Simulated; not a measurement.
# Light absorbed by a sheet of SnSeS

A sheet of SnSeS, a = 3.785 Å in the plane. Its cell was built from a single layer of TiSeS, with all Ti replaced by Sn. The run used r²SCAN, from independent transitions between the bands, on a mesh of 15 × 15 × 1 k-points, with Gaussian lines of 0.08 eV full width, widened afterwards by a Gaussian of 0.20 eV. The curve is for a free sheet in a vacuum, with light falling on it at a right angle.

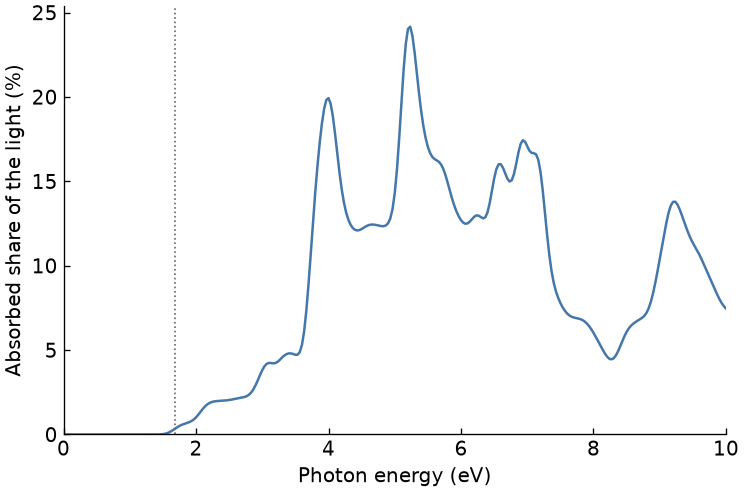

The dotted line marks the smallest vertical gap on the mesh, 1.68 eV. In the range drawn absorption is strongest at 5.2 eV, where the sheet takes up 24.2 % of the light. The first maximum lies at 4.0 eV with 19.9 %. At 3 eV it absorbs 3.8 %.

The attraction between electron and hole, which binds excitons especially strongly in sheets, is left out. Local fields are left out too. The smallest gap of all, 1.26 eV on the mesh, is indirect; the weak absorption that sets in there needs phonons and is missing here. r²SCAN as a rule gives too small a gap, which the missing attraction, strong in sheets, offsets in part. Spin–orbit coupling, sizeable for Sn, isn't included. Whether the sheet is stable in this form isn't tested.

Values given without a source come from calculations.

Measured cost: 45 s on 4 threads of AMD EPYC 9R45 (Zen 5), shared host (SCF and optical response, r2SCAN, SnSeS, 3 atoms, k-mesh 8×8×1, cutoff 500 eV, dense mesh 15×15×1).
